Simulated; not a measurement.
# ClH₃OSi₂: one molecule under many settings, part 2 of 2

Gaussian basis; the settings change from run to run.

## Step 7: revPBE/def2-TZVPD

Set apart from the defaults: charge -1, multiplicity 2, atoms shaken by 0.03 Å.

The input, in.yaml:

```yaml
crystal:
  periodic: [false, false, false]
  atoms:
    - {symbol: Cl, position_ang: [-2.619960, -0.612053, -0.320161]}
    - {symbol: Si, position_ang: [-0.727870, 0.034567, -0.706867]}
    - {symbol: O, position_ang: [0.500507, -1.011780, -0.449802]}
    - {symbol: Si, position_ang: [0.827895, 0.148287, 0.751030]}
    - {symbol: H, position_ang: [-0.743159, 0.639656, -2.063793]}
    - {symbol: H, position_ang: [0.641555, -0.247578, 2.149593]}
    - {symbol: H, position_ang: [2.227016, 0.818385, 0.572094]}
basis:
  gaussian: {orbitals: def2-TZVPD}
total_charge: -1
magnetization: {spin_polarized: true, initial_magnetization: 1}
hamiltonian: {xc: {name: revPBE}}
```

The run is started by

```sh
$ dft run in.yaml --threads 2 --pin off --events-out ev --progress --plain --max-ram 4352MiB
```

Standard output:

```text
Functional definition: revPBE
  name "revPBE"
  cite "Zhang & Yang, Phys. Rev. Lett. 80, 890 (1998) doi:10.1103/PhysRevLett.80.890"
  cite "Perdew, Burke & Ernzerhof, Phys. Rev. Lett. 77, 3865 (1996) doi:10.1103/PhysRevLett.77.3865"
  parameter kappa = 1.245
  parameter beta = 0.06672455060314922
  exchange = pbe_x(kappa = kappa, mu = beta*pi^2/3)
  correlation = pbe_c(beta = beta)
1167 factors; their error is unknown
mean field evaluation 1: about -30367.6086 eV, gradient 2.5e1 eV
mean field evaluation 2: about -30349.2356 eV, gradient 6.6e1 eV
mean field evaluation 4: about -30370.5437 eV, gradient 6.9e0 eV
mean field evaluation 8: about -30370.8569 eV, gradient 2.9e-1 eV
mean field evaluation 16: about -30370.8434 eV, gradient 1.6e-3 eV
mean field evaluation 32: about -30369.1908 eV, gradient 5.1e0 eV
mean field -30370.84343431 eV, -1116.1079101139 hartree, gradient 2.5e-5 eV, S^2 0.753640; 8 other end points of the search recorded, 0 dependent functions left out
reference -30370.84350095 eV, -1116.1079125628 hartree; 29, 28 occupied and 170, 171 virtual orbitals, 1167 factors
Total energy: -30370.84350095 eV, -1116.1079125628 hartree
```

Wall time 16 s (2 threads of Arm Neoverse V1, shared host); peak memory 0.59 GiB.

⟨S²⟩ 0.754.

## Step 8: PBE/aug-cc-pVDZ

This run has coordinates scaled by 0.96, a point charge of 0.50 e beside it.

The input, in.yaml:

```yaml
crystal:
  periodic: [false, false, false]
  atoms:
    - {symbol: Cl, position_ang: [-2.522419, -0.555109, -0.323221]}
    - {symbol: Si, position_ang: [-0.714394, 0.102553, -0.696255]}
    - {symbol: O, position_ang: [0.458637, -0.951483, -0.379122]}
    - {symbol: Si, position_ang: [0.815120, 0.189117, 0.739552]}
    - {symbol: H, position_ang: [-0.718103, 0.595610, -2.026190]}
    - {symbol: H, position_ang: [0.652297, -0.247122, 2.084138]}
    - {symbol: H, position_ang: [2.087709, 0.801057, 0.557225]}
basis:
  gaussian: {orbitals: aug-cc-pVDZ, point_charges: [{charge: 0.50, position_ang: [4.591, 0.907, -0.709]}]}
hamiltonian: {xc: {name: PBE}}
```

The command is unchanged.

Standard output:

```text
Functional definition: PBE
  name "PBE"
  cite "Perdew, Burke & Ernzerhof, Phys. Rev. Lett. 77, 3865 (1996) doi:10.1103/PhysRevLett.77.3865"
  parent pbe
  parameter kappa = 0.804
  parameter beta = 0.06672455060314922
  exchange = pbe_x(kappa = kappa, mu = beta*pi^2/3)
  correlation = pbe_c(beta = beta)
1342 factors; their error is unknown
mean field evaluation 1: about -30350.7680 eV, gradient 6.6e1 eV
mean field evaluation 2: about -30257.3480 eV, gradient 1.9e2 eV
mean field evaluation 4: about -30359.2247 eV, gradient 9.8e0 eV
mean field evaluation 8: about -30359.4904 eV, gradient 7.9e-2 eV
mean field evaluation 16: about -30359.4123 eV, gradient 1.3e-5 eV
mean field -30359.41232342 eV, -1115.6878245370 hartree, gradient 1.3e-5 eV, S^2 0.000000; 0 other end points of the search recorded, 0 dependent functions left out
reference -30359.41240546 eV, -1115.6878275519 hartree; 28, 28 occupied and 103, 103 virtual orbitals, 1342 factors
Total energy: -30359.41240546 eV, -1115.6878275519 hartree
```

Wall time 2.6 s (2 threads of Arm Neoverse V1, shared host).

## Step 9: revPBE/def2-mTZVPP

Set apart from the defaults: high accuracy.

The input, in.yaml:

```yaml
crystal:
  periodic: [false, false, false]
  atoms:
    - {symbol: Cl, position_ang: [-2.627520, -0.578238, -0.336689]}
    - {symbol: Si, position_ang: [-0.744161, 0.106826, -0.725265]}
    - {symbol: O, position_ang: [0.477747, -0.991129, -0.394919]}
    - {symbol: Si, position_ang: [0.849084, 0.196997, 0.770367]}
    - {symbol: H, position_ang: [-0.748024, 0.620427, -2.110615]}
    - {symbol: H, position_ang: [0.679476, -0.257419, 2.170977]}
    - {symbol: H, position_ang: [2.174697, 0.834434, 0.580443]}
basis:
  gaussian: {orbitals: def2-mTZVPP}
hamiltonian: {xc: {name: revPBE}}
accuracy: high
output: {forces: true}
```

Same command.

Standard output:

```text
Functional definition: revPBE
  name "revPBE"
  cite "Zhang & Yang, Phys. Rev. Lett. 80, 890 (1998) doi:10.1103/PhysRevLett.80.890"
  cite "Perdew, Burke & Ernzerhof, Phys. Rev. Lett. 77, 3865 (1996) doi:10.1103/PhysRevLett.77.3865"
  parameter kappa = 1.245
  parameter beta = 0.06672455060314922
  exchange = pbe_x(kappa = kappa, mu = beta*pi^2/3)
  correlation = pbe_c(beta = beta)
2283 factors; integrals over basis functions are off by at most 5.6e-9 eV
mean field evaluation 1: about -30363.0238 eV, gradient 6.6e1 eV
mean field evaluation 2: about -30263.7853 eV, gradient 1.9e2 eV
mean field evaluation 4: about -30370.3373 eV, gradient 1.1e1 eV
mean field evaluation 8: about -30370.6144 eV, gradient 4.1e-1 eV
mean field evaluation 16: about -30370.6148 eV, gradient 4.4e-5 eV
mean field -30370.61476681 eV, -1116.0995067382 hartree, gradient 3.4e-8 eV, S^2 0.000000; 0 other end points of the search recorded, 0 dependent functions left out
the calculation of the forces begins
reference -30370.61477177 eV, -1116.0995069206 hartree; 28, 28 occupied and 92, 92 virtual orbitals, 2283 factors
Total energy: -30370.61477177 eV, -1116.0995069206 hartree
Atom 0 at    -2.627520    -0.578238    -0.336689 Å, force    -0.674142    -0.236717     0.118603 eV/Å
Atom 1 at    -0.744161     0.106826    -0.725265 Å, force    -0.333366     0.730946    -0.366815 eV/Å
Atom 2 at     0.477747    -0.991129    -0.394919 Å, force     0.486423    -1.175159    -0.428763 eV/Å
Atom 3 at     0.849084     0.196997     0.770367 Å, force     0.325143     0.615135     0.706155 eV/Å
Atom 4 at    -0.748024     0.620427    -2.110615 Å, force     0.006644     0.058984    -0.208547 eV/Å
Atom 5 at     0.679476    -0.257419     2.170977 Å, force    -0.014121    -0.069582     0.201723 eV/Å
Atom 6 at     2.174697     0.834434     0.580443 Å, force     0.203419     0.076393    -0.022355 eV/Å
Dipole moment:     0.156484     0.270280     0.070761 e Å
```

It took 6.5 s on 2 threads of Arm Neoverse V1, shared host.

Largest force 1.342 eV/Å, dipole 1.54 D.

## Step 10: revPBE/pcseg-2

Options: the search for lower states set to full.

Changes to in.yaml since step 9:

```diff
@@ -11,5 +11,4 @@
 basis:
-  gaussian: {orbitals: def2-mTZVPP}
+  gaussian: {orbitals: pcseg-2}
 hamiltonian: {xc: {name: revPBE}}
-accuracy: high
-output: {forces: true}
+scf: {lower_state_search: full}
```

Launched as before.

Standard output:

```text
Functional definition: revPBE
  name "revPBE"
  cite "Zhang & Yang, Phys. Rev. Lett. 80, 890 (1998) doi:10.1103/PhysRevLett.80.890"
  cite "Perdew, Burke & Ernzerhof, Phys. Rev. Lett. 77, 3865 (1996) doi:10.1103/PhysRevLett.77.3865"
  parameter kappa = 1.245
  parameter beta = 0.06672455060314922
  exchange = pbe_x(kappa = kappa, mu = beta*pi^2/3)
  correlation = pbe_c(beta = beta)
1096 factors; their error is unknown
mean field evaluation 1: about -30364.0679 eV, gradient 6.5e1 eV
mean field evaluation 2: about -30277.4269 eV, gradient 1.9e2 eV
mean field evaluation 4: about -30371.6439 eV, gradient 9.6e0 eV
mean field evaluation 8: about -30371.8475 eV, gradient 1.0e-1 eV
mean field evaluation 16: about -30371.8015 eV, gradient 2.1e-4 eV
mean field -30371.80149014 eV, -1116.1431180163 hartree, gradient 5.2e-5 eV, S^2 0.000000; 0 other end points of the search recorded, 0 dependent functions left out
reference -30371.80155406 eV, -1116.1431203651 hartree; 28, 28 occupied and 146, 146 virtual orbitals, 1096 factors
Total energy: -30371.80155406 eV, -1116.1431203651 hartree
```

It took 2.3 s on 2 threads of Arm Neoverse V1, shared host.

## Step 11: The runs in one table

| level | charge | multiplicity | geometry | functions | energy (eV) | time |
| --- | --- | --- | --- | --- | --- | --- |
| wPBEh/def2-SVP | 0 | 1 | shaken | 83 | -30352.108 | 6.5 s |
| BHLYP/aug-cc-pVTZ | 0 | 1 | relaxed | 265 | -30377.040 | 7.5 s |
| B2GP-PLYP/ANO-RCC-VTZP | 0 | 1 | relaxed, point charge | 174 | -30435.809 | 30 s |
| BHLYP/def2-mTZVP | 0 | 1 | relaxed | 99 | -30375.624 | 3.6 s |
| PBE/ANO-RCC-VTZP | 0 | 1 | relaxed | 174 | -30435.887 | 3.4 min |
| revPBE/def2-TZVPD | -1 | 2 | shaken | 199 | -30370.844 | 16 s |
| PBE/aug-cc-pVDZ | 0 | 1 | scaled, point charge | 131 | -30359.412 | 2.6 s |
| revPBE/def2-mTZVPP | 0 | 1 | relaxed | 120 | -30370.615 | 6.5 s |
| revPBE/pcseg-2 | 0 | 1 | relaxed | 174 | -30371.802 | 2.3 s |

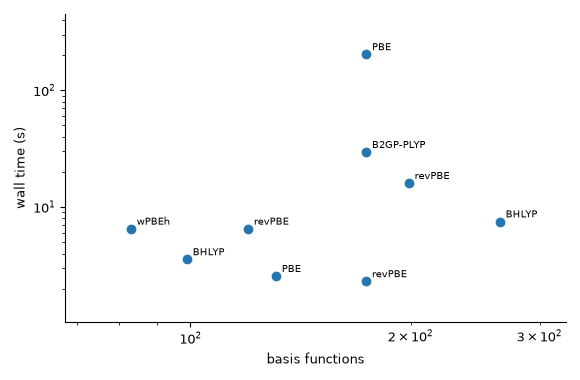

Wall time against the number of basis functions (shared host).

## Step 12: Summary of results

This closing draws on all 2 parts.

| quantity | value |
| --- | --- |
| runs | 9 |
| quickest | revPBE/pcseg-2, 2.3 s |
| slowest | PBE/ANO-RCC-VTZP, 3.4 min |
| spread of total energies, same state and geometry | 65.3 eV |
| dipole, same state and geometry | 1.53 to 2.18 D |

**Reading.** PBE/ANO-RCC-VTZP took 88 times as long as revPBE/pcseg-2. The jobs differ in tasks and options as well as level. Total energies at one charge and spin differ by 65 eV between levels, so only differences within one level mean anything. Some of these runs are scalar-relativistic and others not, which shifts the totals of all-electron atoms past neon by eV; core potentials, where a basis has them, take the core out of the total altogether. At the PBE0-D4/def2-TZVP geometry and in the same state, runs without warnings or point charges leave forces up to 1.34 eV/Å (revPBE/def2-mTZVPP), against 7.9 eV/Å where the atoms were moved. At that geometry and state the dipole changes by 42 % between the lowest and highest value.
